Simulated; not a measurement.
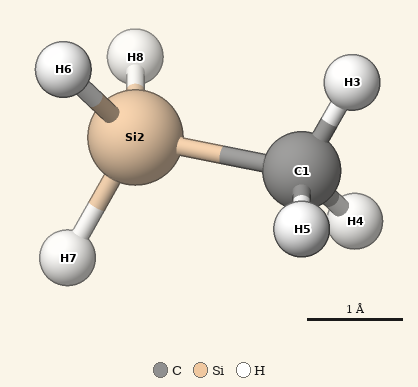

The structure (ball-and-stick view, seen at a tilt; atoms are numbered from 1 in the order of the input).

## CH$_{6}$Si: single-point calculation

The run: single-point calculation of CH$_{6}$Si. Method and program: RKS PBE0-D4/def2-TZVPPD.

The geometry comes from this level: PBE0-D4/def2-TZVP.

Input file:
```yaml
crystal:
  periodic: [false, false, false]
  atoms:
    - {symbol: C, position_ang: [0.803186, -0.214296, 0.752714]}
    - {symbol: Si, position_ang: [-0.972194, 0.374965, 0.754083]}
    - {symbol: H, position_ang: [1.467270, 0.552460, 0.347470]}
    - {symbol: H, position_ang: [0.913941, -1.115562, 0.146153]}
    - {symbol: H, position_ang: [1.133098, -0.445292, 1.767971]}
    - {symbol: H, position_ang: [-1.120731, 1.596522, 1.590478]}
    - {symbol: H, position_ang: [-1.875138, -0.675520, 1.297256]}
    - {symbol: H, position_ang: [-1.420524, 0.702945, -0.626778]}
basis:
  gaussian: {orbitals: "def2-TZVPPD.json"}
hamiltonian: {xc: pbe0, dispersion: d4}
output: {orbitals: {seedname: orbitals}}
```

Hardware: 4 threads of Intel Xeon, 31 GiB of memory available, shared host.

Run as:
```bash
dft run in.yaml --threads 4 --pin off --events-out ev --progress --plain --max-ram 9574MiB
```

What the program printed:
```
Functional definition: PBE0
  name "PBE0"
  cite "Adamo & Barone, J. Chem. Phys. 110, 6158 (1999) doi:10.1063/1.478522"
  cite "Perdew, Burke & Ernzerhof, Phys. Rev. Lett. 77, 3865 (1996) doi:10.1103/PhysRevLett.77.3865"
  parent pbe
  parameter a = 0.25
  parameter kappa = 0.804
  parameter beta = 0.06672455060314922
  exchange = (1 - a)*pbe_x(kappa = kappa, mu = beta*pi^2/3) + a*exact_x
  correlation = pbe_c(beta = beta)
850 factors; their error is unknown
mean field evaluation 1: about -9003.5490 eV, gradient 4.6e1 eV
mean field evaluation 2: about -9001.6851 eV, gradient 5.0e1 eV
mean field evaluation 4: about -9008.3700 eV, gradient 6.6e-1 eV
mean field evaluation 8: about -9008.3766 eV, gradient 1.2e-2 eV
mean field -9008.37660262 eV, -331.0517340494 hartree, gradient 3.4e-5 eV, S^2 0.000000; 0 other end points of the search recorded, 0 dependent functions left out
reference -9008.37663269 eV, -331.0517351543 hartree; 13, 13 occupied and 174, 174 virtual orbitals, 850 factors
Total energy: -9008.46093280 eV, -331.0548331263 hartree
```

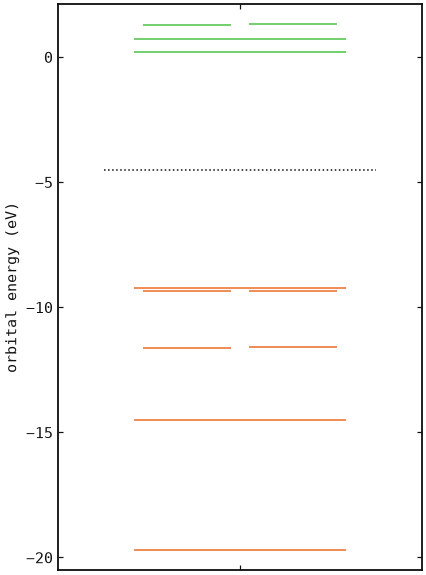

Orbital energies near the frontier; the dotted line parts filled from empty levels, and levels within 0.02 eV of each other stand side by side. Highest filled −9.23 eV, lowest empty 0.18 eV, 9.41 eV apart.

Key numbers:

| quantity | value |
| --- | --- |
| outcome | converged |
| total energy | −9008.4609 eV |
| mean-field energy | −9008.3766 eV |
| dispersion energy | −0.0843 eV |
| SCF solution under orbital rotations | stable |
| HOMO | −9.23 eV |
| LUMO | 0.18 eV |
| wall time | 1.4 s (CPU time 4.6 s) |
| peak memory | 0.49 GiB |
